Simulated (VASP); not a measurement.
# Bands of BaF₂ along high-symmetry lines

Frankdicksonite (BaF₂), cubic, space group Fm3̄m (No. 225), with a = 6.200 Å. These bands were computed with PBE in VASP (a plane-wave cutoff of 460 eV and 6 × 6 × 6 k-points). Dots are the computed points. Zero is the top of the valence band.

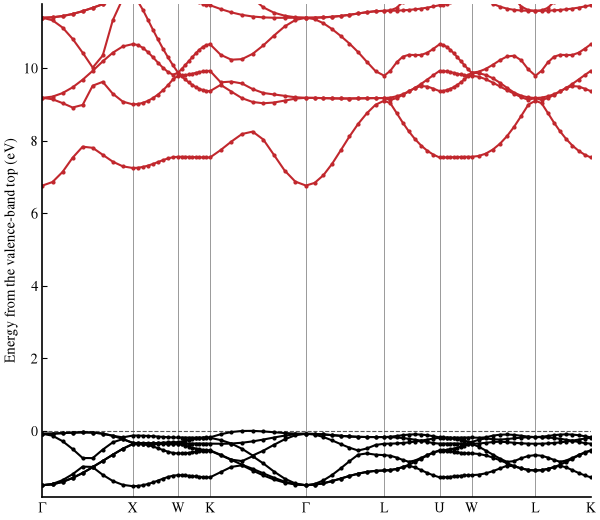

On the lines shown, the highest filled state is between K and Γ (about 44 % of the way from K), the lowest empty one at Γ. That makes an indirect gap of 6.76 eV. Vertical transitions start at 6.84 eV, at Γ. The uppermost set of filled bands, six in number, spans 1.5 eV on these lines. Gaps from PBE tend to fall short of measured ones, often by a third or more. Spin–orbit coupling isn't included.

| point | highest filled (eV) | lowest empty (eV) | difference (eV) |
| --- | --- | --- | --- |
| Γ | −0.08 | 6.76 | 6.84 |
| X | −0.13 | 7.25 | 7.37 |
| W | −0.18 | 7.56 | 7.74 |
| K | −0.18 | 7.54 | 7.71 |
| L | −0.17 | 9.10 | 9.27 |
| U | −0.18 | 7.54 | 7.71 |

The run (VASP, SCF and bands, PBE, BaF2, 3 atoms, k-mesh 6×6×6, cutoff 460 eV) took 23 s on 4 MPI ranks of Intel Xeon Platinum 8488C (Sapphire Rapids), shared host.
